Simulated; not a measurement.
# Ca₂Sb: crystal structure

Ca₂Sb, tetragonal, space group I4/mmm (No. 139), a = 4.778 Å and c = 16.742 Å. This is the relaxed structure, by PBE.

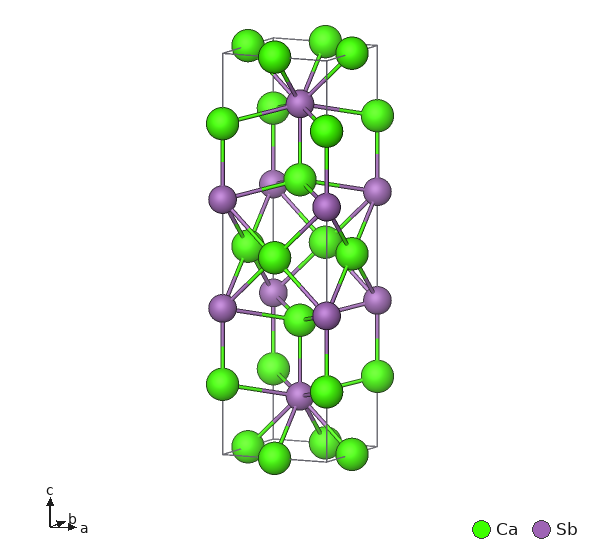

An atom on a face belongs half to this cell, one on an edge a quarter and one at a corner an eighth, since the neighbouring cells share it. That gives:

| element | place | drawn | share of each | atoms |
| --- | --- | --- | --- | --- |
| Ca | on an edge | 16 | 1/4 | 4 |
| Ca | on a face | 4 | 1/2 | 2 |
| Ca | inside | 2 | 1 | 2 |
| Sb | on an edge | 8 | 1/4 | 2 |
| Sb | inside | 2 | 1 | 2 |

So the cell holds 8 Ca and 4 Sb, which is four formula units of Ca₂Sb.

Its volume is 382.16 Å³ and the atoms in it weigh 807.66 u, so the density is 807.66 × 1.6605 / 382.16 = 3.51 g/cm³.

The run says nothing on whether this crystal structure is the stable one.

Run time: 2.3 min on 1 thread of Arm Neoverse V2, shared host (cell relaxation, PBE, Ca2Sb, 6 atoms, k-mesh 11×11×11, cutoff 420 eV).
